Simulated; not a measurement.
# In6TeO12 (R-3): O_i (6-fold void), q = −1, part 2 of 3

Wanted: the geometry of O_i (6-fold void) at charge −1 in In6TeO12 (R-3), and the states that it brings. We take a cell of 57 host atoms with 1 O put in.

Plane-wave PAW DFT, LDA and r2SCAN; relaxation and single points of a defect supercell at fixed charge in a uniform background.

So far: Set-up; Geometry, LDA.

**3. Relaxation**

Level of this step: plane-wave PAW DFT, LDA; relaxation of all atoms of a defect supercell at fixed charge in a uniform background.

Each atom starts 0.05 Å or so off its site in a random direction: a symmetric start keeps its symmetry, and would miss off-centre moves and Jahn–Teller distortions. Forces are taken at the zone centre alone. The cell holds 1 electron more than the neutral one, with a uniform background that keeps it neutral on the whole. The electron count is odd, so at least one spin is unpaired; this run locks the moment at 1 μB.

Run again with a Fermi–Dirac width of 0.01 eV in place of fixed occupations.

The input, qm1_M1.relax_smeared/input.yaml:

```yaml
crystal:
  lattice:
    - [9.38912535, 0.0, 0.0]
    - [-4.69456267, 8.13122107, 0.0]
    - [0.0, 0.0, 8.93815387]
  atoms:
    - { symbol: In, position: [0.08186484, 0.45211137, 0.31128852] }
    - { symbol: In, position: [0.41519817, 0.11877803, 0.97795518] }
    - { symbol: In, position: [0.7485315, 0.7854447, 0.64462185] }
    - { symbol: In, position: [0.2514685, 0.2145553, 0.35537815] }
    - { symbol: In, position: [0.58480183, 0.88122197, 0.02204482] }
    - { symbol: In, position: [0.91813516, 0.54788863, 0.68871148] }
    - { symbol: In, position: [0.29642014, 0.41519817, 0.02204482] }
    - { symbol: In, position: [0.62975347, 0.08186484, 0.68871148] }
    - { symbol: In, position: [0.9630868, 0.7485315, 0.35537815] }
    - { symbol: In, position: [0.0369132, 0.2514685, 0.64462185] }
    - { symbol: In, position: [0.37024653, 0.91813516, 0.31128852] }
    - { symbol: In, position: [0.70357986, 0.58480183, 0.97795518] }
    - { symbol: In, position: [0.2145553, 0.9630868, 0.64462185] }
    - { symbol: In, position: [0.54788863, 0.62975347, 0.31128852] }
    - { symbol: In, position: [0.88122197, 0.29642014, 0.97795518] }
    - { symbol: In, position: [0.11877803, 0.70357986, 0.02204482] }
    - { symbol: In, position: [0.45211137, 0.37024653, 0.68871148] }
    - { symbol: In, position: [0.7854447, 0.0369132, 0.35537815] }
    - { symbol: Te, position: [0.0, 0.0, 0.0] }
    - { symbol: Te, position: [0.33333333, 0.66666667, 0.66666667] }
    - { symbol: Te, position: [0.66666667, 0.33333333, 0.33333333] }
    - { symbol: O, position: [0.30300262, 0.47972085, 0.78256286] }
    - { symbol: O, position: [0.63633595, 0.14638752, 0.44922953] }
    - { symbol: O, position: [0.96966929, 0.81305419, 0.1158962] }
    - { symbol: O, position: [0.14638752, 0.51005157, 0.55077047] }
    - { symbol: O, position: [0.47972085, 0.17671823, 0.21743714] }
    - { symbol: O, position: [0.81305419, 0.8433849, 0.8841038] }
    - { symbol: O, position: [0.17671823, 0.69699738, 0.78256286] }
    - { symbol: O, position: [0.51005157, 0.36366405, 0.44922953] }
    - { symbol: O, position: [0.8433849, 0.03033071, 0.1158962] }
    - { symbol: O, position: [0.31028737, 0.44558428, 0.27001984] }
    - { symbol: O, position: [0.6436207, 0.11225095, 0.93668651] }
    - { symbol: O, position: [0.97695404, 0.77891761, 0.60335318] }
    - { symbol: O, position: [0.11225095, 0.46863024, 0.06331349] }
    - { symbol: O, position: [0.44558428, 0.13529691, 0.72998016] }
    - { symbol: O, position: [0.77891761, 0.80196357, 0.39664682] }
    - { symbol: O, position: [0.13529691, 0.68971263, 0.27001984] }
    - { symbol: O, position: [0.46863024, 0.3563793, 0.93668651] }
    - { symbol: O, position: [0.80196357, 0.02304596, 0.60335318] }
    - { symbol: O, position: [0.22108239, 0.19803643, 0.60335318] }
    - { symbol: O, position: [0.55441572, 0.86470309, 0.27001984] }
    - { symbol: O, position: [0.88774905, 0.53136976, 0.93668651] }
    - { symbol: O, position: [0.18694581, 0.1566151, 0.1158962] }
    - { symbol: O, position: [0.52027915, 0.82328177, 0.78256286] }
    - { symbol: O, position: [0.85361248, 0.48994843, 0.44922953] }
    - { symbol: O, position: [0.1566151, 0.96966929, 0.8841038] }
    - { symbol: O, position: [0.48994843, 0.63633595, 0.55077047] }
    - { symbol: O, position: [0.82328177, 0.30300262, 0.21743714] }
    - { symbol: O, position: [0.19803643, 0.97695404, 0.39664682] }
    - { symbol: O, position: [0.53136976, 0.6436207, 0.06331349] }
    - { symbol: O, position: [0.86470309, 0.31028737, 0.72998016] }
    - { symbol: O, position: [0.03033071, 0.18694581, 0.8841038] }
    - { symbol: O, position: [0.36366405, 0.85361248, 0.55077047] }
    - { symbol: O, position: [0.69699738, 0.52027915, 0.21743714] }
    - { symbol: O, position: [0.02304596, 0.22108239, 0.39664682] }
    - { symbol: O, position: [0.3563793, 0.88774905, 0.06331349] }
    - { symbol: O, position: [0.68971263, 0.55441572, 0.72998016] }
    - { symbol: O, position: [0.0, 1.0, 0.5] }
  host:
    repeats: [1, 1, 1]
    atoms:
      - { symbol: In, position: [0.08186484, 0.45211137, 0.31128852] }
      - { symbol: In, position: [0.41519817, 0.11877803, 0.97795518] }
      # ... 55 more atoms of the perfect host
total_charge: -1
basis:
  ecutwfc: 420
  xc_grid: 2
hamiltonian:
  xc: lda
kpoints:
  mp_grid: { grid: [1, 1, 1] }
magnetization:
  spin_polarized: true
  initial_magnetization: 1
  spin_locking: { lock_magnetization: hard }
scf:
  occupations: { method: fermi_dirac, width: 0.01 }
  max_iter: 80
output:
  forces: true
  charged_corrections:
    epsilon: [4.84, 4.84, 4.75]
    static_epsilon: [15.58, 15.58, 14.15]
    defect_position: [0.0, 1.0, 0.5]
relax:
  f_tol: 0.02
  max_steps: 80
  random_displacement: { amplitude: 0.05, seed: 9543 }
checkpoint:
  write: "../qm1_M1.relax_smeared.run"
  compress: false
  write_wavefunctions: true
  write_every: 100000
```

Command:

```sh
$ dft run input.yaml --threads 4 --pin off --max-ram 6594MiB --backend cpu --events-out ev --progress --plain --runs-dir out
```

Numbers of over 12 decimals in the logs are rounded to 6 here.

The program printed:

```text
[...]
Crystal: 58 atoms, lattice volume = 682.384 Å³
Basis set: ecut = 420 eV, 13385 PW (Γ), exchange–correlation on 128×128×120 points (8 copies of the dense FFT grid, shifted against one another)
Bands: 311, of which v1, the nominal top of the filled ones, is band 253 counted from 1 (252 counted from 0)
Symmetry: 1 space group operations
k-points: 1
[...]
Starting moments: Σ|m| = 1 μB on 58 of 58 sites
[...]
SCF iter   1: F=—  HF=-139246.215737 eV  |F-HF|=—  |Δ(HF+E_count)|=         —  Δρ=4.65e-2 (↑3.86e-2 ↓4.65e-2)  dr2=5.77e1  dr2_m=7.12e-1  M=1.000 μB ∫|m|=1.065 μB  β_m=0.30  ethr=3.10e-3  ⟨swp⟩=6.0  Hψ=2628  notcnv=0
[...]
SCF iter  16: F=-139232.929737 eV  HF=-139232.929737 eV  |F-HF|=4.65e-7  |Δ(HF+E_count)|=   2.06e-6  Δρ=6.55e-6 (↑5.96e-6 ↓6.55e-6)  dr2=7.91e-7  dr2_m=7.11e-8  M=1.000 μB ∫|m|=2.865 μB  ethr=1.98e-9  ⟨swp⟩=3.0  Hψ=1590  notcnv=0
SCF 1 converged in 16 iterations: F = -139232.929737 eV  dr2 = 7.91e-7
[...]
relax step   1: F+E_penalty+E_count = -139232.92973663 eV  Δ(F+E_penalty+E_count) = +0.000e0 eV  max|allowed force component| = 2.124e0 eV/Å  Δτ_max = 0.0000 Å  (16 SCF iters, dr2 threshold 1.00e-5 eV, accepted)
[... the SCF cycles and remarks between the steps are left out from here to the last step ...]
relax step   2: F+E_penalty+E_count = -139234.20918873 eV  Δ(F+E_penalty+E_count) = -1.279e0 eV  max|allowed force component| = 7.291e-1 eV/Å  Δτ_max = 0.1387 Å  (12 SCF iters, dr2 threshold 1.00e-4 eV, accepted)
relax step   3: F+E_penalty+E_count = -139234.74603220 eV  Δ(F+E_penalty+E_count) = -5.368e-1 eV  max|allowed force component| = 6.857e-1 eV/Å  Δτ_max = 0.2000 Å  (16 SCF iters, dr2 threshold 3.32e-5 eV, accepted)
relax step   4: F+E_penalty+E_count = -139234.92142969 eV  Δ(F+E_penalty+E_count) = -1.754e-1 eV  max|allowed force component| = 7.932e-1 eV/Å  Δτ_max = 0.1948 Å  (8 SCF iters, dr2 threshold 5.54e-5 eV, accepted)
relax step   5: F+E_penalty+E_count = -139235.16342301 eV  Δ(F+E_penalty+E_count) = -2.420e-1 eV  max|allowed force component| = 7.928e-1 eV/Å  Δτ_max = 0.0562 Å  (6 SCF iters, dr2 threshold 1.00e-4 eV, accepted)
relax step   6: F+E_penalty+E_count = -139235.41411931 eV  Δ(F+E_penalty+E_count) = -2.507e-1 eV  max|allowed force component| = 6.610e-1 eV/Å  Δτ_max = 0.2000 Å  (6 SCF iters, dr2 threshold 1.00e-4 eV, accepted)
relax step   7: F+E_penalty+E_count = -139235.61131859 eV  Δ(F+E_penalty+E_count) = -1.972e-1 eV  max|allowed force component| = 4.525e-1 eV/Å  Δτ_max = 0.1951 Å  (7 SCF iters, dr2 threshold 1.00e-4 eV, accepted)
relax step   8: F+E_penalty+E_count = -139235.73748728 eV  Δ(F+E_penalty+E_count) = -1.262e-1 eV  max|allowed force component| = 2.414e-1 eV/Å  Δτ_max = 0.2000 Å  (7 SCF iters, dr2 threshold 9.59e-5 eV, accepted)
relax step   9: F+E_penalty+E_count = -139235.81023446 eV  Δ(F+E_penalty+E_count) = -7.275e-2 eV  max|allowed force component| = 2.751e-1 eV/Å  Δτ_max = 0.2000 Å  (8 SCF iters, dr2 threshold 1.66e-5 eV, accepted)
relax step  10: F+E_penalty+E_count = -139235.76362324 eV  Δ(F+E_penalty+E_count) = +4.661e-2 eV  max|allowed force component| = 6.336e-1 eV/Å  Δτ_max = 0.2000 Å  (9 SCF iters, dr2 threshold 2.15e-5 eV, rejected (line search))
relax step  11: F+E_penalty+E_count = -139235.82067368 eV  Δ(F+E_penalty+E_count) = -1.044e-2 eV  max|allowed force component| = 2.030e-1 eV/Å  Δτ_max = 0.0975 Å  (10 SCF iters, accepted)
relax step  12: F+E_penalty+E_count = -139235.82385970 eV  Δ(F+E_penalty+E_count) = -3.186e-3 eV  max|allowed force component| = 1.410e-1 eV/Å  Δτ_max = 0.0753 Å  (7 SCF iters, dr2 threshold 2.25e-5 eV, accepted)
relax step  13: F+E_penalty+E_count = -139235.83011973 eV  Δ(F+E_penalty+E_count) = -6.260e-3 eV  max|allowed force component| = 1.538e-1 eV/Å  Δτ_max = 0.0886 Å  (7 SCF iters, dr2 threshold 9.58e-6 eV, accepted)
relax step  14: F+E_penalty+E_count = -139235.83445867 eV  Δ(F+E_penalty+E_count) = -4.339e-3 eV  max|allowed force component| = 2.783e-2 eV/Å  Δτ_max = 0.0435 Å  (7 SCF iters, dr2 threshold 1.14e-5 eV, accepted)
SCF iter   1: F=—  HF=-139235.834674 eV  |F-HF|=—  |Δ(HF+E_count)|=         —  Δρ=4.51e-4 (↑3.40e-4 ↓4.51e-4)  dr2=1.59e-3  dr2_m=2.07e-4  M=1.000 μB ∫|m|=1.119 μB  β_m=0.30  ethr=3.55e-6  ⟨swp⟩=5.0  Hψ=1505  notcnv=0  defer=107
[...]
SCF iter   7: F=-139235.835060 eV  HF=-139235.835060 eV  |F-HF|=4.45e-8  |Δ(HF+E_count)|=   8.29e-9  Δρ=1.69e-6 (↑1.59e-6 ↓1.69e-6)  dr2=6.29e-8  dr2_m=7.09e-10  M=1.000 μB ∫|m|=1.119 μB  ethr=1.98e-11  ⟨swp⟩=3.0  Hψ=1610  notcnv=0
SCF 15 converged in 7 iterations: F = -139235.835060 eV  dr2 = 6.29e-8
relax step  15: F+E_penalty+E_count = -139235.83506022 eV  Δ(F+E_penalty+E_count) = -6.015e-4 eV  max|allowed force component| = 1.353e-2 eV/Å  Δτ_max = 0.0082 Å  (7 SCF iters, accepted)
NSCF: frozen V_eff on 1 k-points
the band table was solved once a step of the walk had ended and its energy, with any forces and stress, was formed, with the checks that follow a solve (2352 applications of the Hamiltonian). They found nothing against the state; [...]
SCF converged after 7 iterations
Stability checked in part: among states of this total moment the steps that led to this state did not find it unstable. No probe was made; neither looks for a lower state of another moment (fixed_total_moment; see scf.lower_state_search)
Magnetization: 1.0000 μB (253.0000 up, 252.0000 down)
Absolute magnetization: 1.1215 μB (∫|ρ↑−ρ↓|, with the PAW one-centre terms)
[...]
Per-site moments (μB) at R_I (Å): [(-6.540911371463249e-5, 0.851387), (0.000119978, 0.854275), (0.00146749, 0.853295), [... 55 left out ...]
Free energy (F): -139235.835060 eV
[...]
Internal energy: -139235.835060 eV  (E = F + TS)
E sigma→0 (E₀):  -139235.835060 eV
Fermi energy:    10.247754 (↑ 10.278273, ↓ 10.247754) eV
[...]
--- Forces (eV/Å), atoms counted from 1 ---
  atom   1  In    -0.00018865    -0.00234493    -0.00540637
  atom   2  In     0.00370754     0.00312228    -0.00227555
  atom   3  In     0.00810336     0.00696662     0.00057807
  [... 9 atoms left out ...]
  atom  13  In    -0.00342587    -0.00544758    -0.00918119
  [... 4 atoms left out ...]
  atom  18  In    -0.00231472     0.00397419    -0.00511361
  [... 14 atoms left out ...]
  atom  33  O     -0.00250038     0.00204832    -0.00081556
  [... 2 atoms left out ...]
  atom  36  O     -0.00556252     0.00281014    -0.00635793
  [... 2 atoms left out ...]
  atom  39  O      0.00270430     0.00471955     0.00458607
  atom  40  O      0.00873908    -0.00114772     0.01352878
  [... 8 atoms left out ...]
  atom  49  O      0.00240787    -0.00431409    -0.00316449
  [... 5 atoms left out ...]
  atom  55  O     -0.00000419    -0.00569817     0.00039826
  [... 2 atoms left out ...]
  atom  58  O     -0.01205994     0.00744726    -0.00179320
  max |Σ_I F_I| component: 3.18e-5 eV/Å
[...]
--- Band table (eV) ---
[...]
--- Relaxed structure (15 steps of the walk, 14 accepted, 0 SCFs on fresh bases) ---
  F+E_penalty+E_count = -139235.83506022 eV   max|allowed force component| = 1.353e-2 eV/Å
  atoms:
    - { symbol: In, position: [0.077429, 0.450658, 0.313905] }
    - { symbol: In, position: [0.410659, 0.120648, 0.976166] }
    - { symbol: In, position: [0.766072, 0.787820, 0.637900] }
    [... 9 atoms left out ...]
    - { symbol: In, position: [0.197793, 0.978120, 0.636840] }
    [... 4 atoms left out ...]
    - { symbol: In, position: [0.785526, 0.037614, 0.349053] }
    [... 14 atoms left out ...]
    - { symbol: O, position: [0.988660, 0.754353, 0.587406] }
    [... 2 atoms left out ...]
    - { symbol: O, position: [0.782807, 0.798893, 0.390412] }
    [... 2 atoms left out ...]
    - { symbol: O, position: [0.746191, -0.005877, 0.580210] }
    - { symbol: O, position: [0.253973, 0.233974, 0.584043] }
    [... 8 atoms left out ...]
    - { symbol: O, position: [0.197732, 0.980554, 0.392234] }
    [... 5 atoms left out ...]
    - { symbol: O, position: [0.021648, 0.221746, 0.395788] }
    [... 2 atoms left out ...]
    - { symbol: O, position: [-0.019905, 1.013934, 0.637489] }
```

Elapsed: 2.4 min, on 4 threads of Arm Neoverse V2, shared host; peak memory 1.5 GiB; 9.5 min of CPU time.

The steps of the relaxation:

```
step  energy less that of the first step (eV)  largest force component (eV/Å)
   1                                   0.0000                          2.1240
   2                                  -1.2795                          0.7291
   3                                  -1.8163                          0.6857
   4                                  -1.9917                          0.7932
   5                                  -2.2337                          0.7928
   6                                  -2.4844                          0.6610
   7                                  -2.6816                          0.4525
   8                                  -2.8078                          0.2414
   9                                  -2.8805                          0.2751
  10                                  -2.8339                          0.6336
  11                                  -2.8909                          0.2030
  12                                  -2.8941                          0.1410
  13                                  -2.9004                          0.1538
  14                                  -2.9047                          0.0278
  15                                  -2.9053                          0.0135
```

Relaxation step 10 was tried and not accepted.

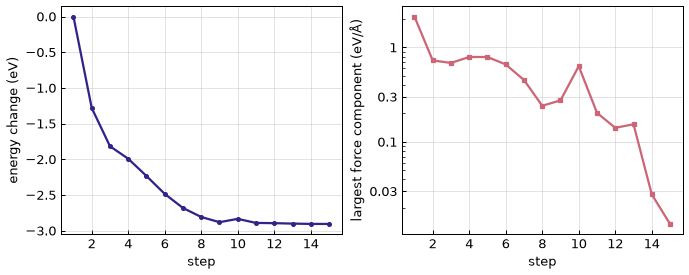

Energy and largest force along the relaxation.

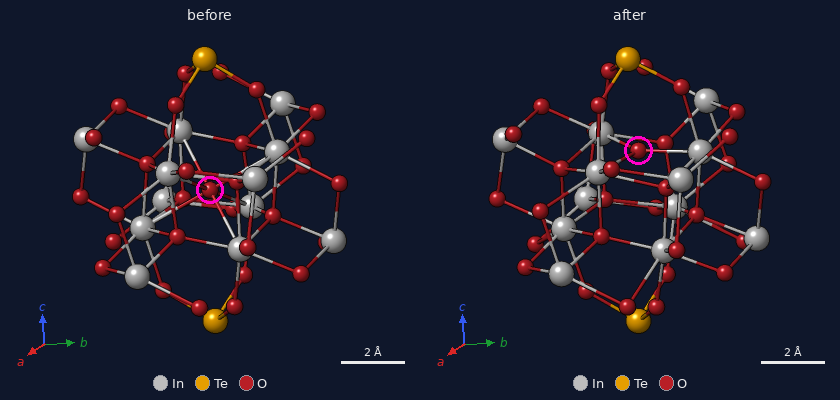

Before and after: the atoms that start within 5 Å of the centre. O58, which moves most, is ringed if it is among them.

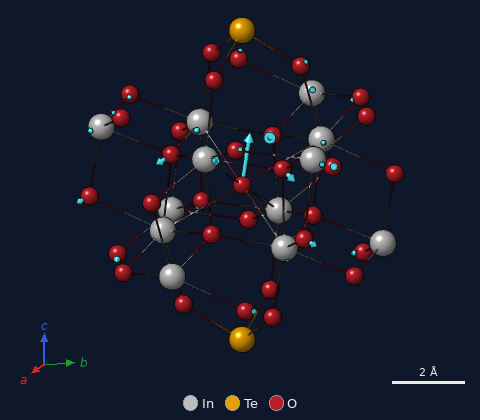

Displacements in the relaxation from the typed sites near the centre, scaled, the mean shift taken out; the longest in the cell stands for 1.26 Å.

The atoms that moved most (Å, from the sites as typed, ahead of the random displacement, the mean shift of all atoms taken out):

```
atom      dx      dy      dz  length
 O58  -0.254   0.110   1.225   1.256
 O39  -0.389  -0.238  -0.210   0.503
 O40   0.139   0.289  -0.176   0.366
 O33   0.224  -0.203  -0.146   0.336
In13  -0.229   0.119  -0.073   0.269
 O29   0.079   0.243  -0.079   0.267
 O45   0.169  -0.148  -0.080   0.239
 O23  -0.208  -0.048  -0.056   0.221
```

The largest force component ends at 0.0135 eV/Å, within the tolerance of 0.02 eV/Å. The energy fell by 2.91 eV, counted from the randomly displaced start.

Neighbours of O58 at the end:

```
atom  distance (Å)
In10         2.049
 In3         2.069
 O39         2.171
In13         2.231
 O40         2.408
 O33         2.519
 O52         2.733
 O27         2.755
 O55         2.804
```

[end of part 2 of 3]

[Logs are printed without paths, hosts, clocks, repeated set-up lines and the standing remarks that a program may print on its own settings, such as how far it seeks lower states.]

[Hosts, paths, dates, database ids (printed as entryN), source tags and the programs' standing remarks are cut or masked in the printed files.]

[A defect's name tells the site on which it was built; relaxed atoms can leave that site.]

[For some hosts the program warned that the k-mesh of the response run may be too coarse for force constants and the static dielectric constant; such warnings are not shown here.]
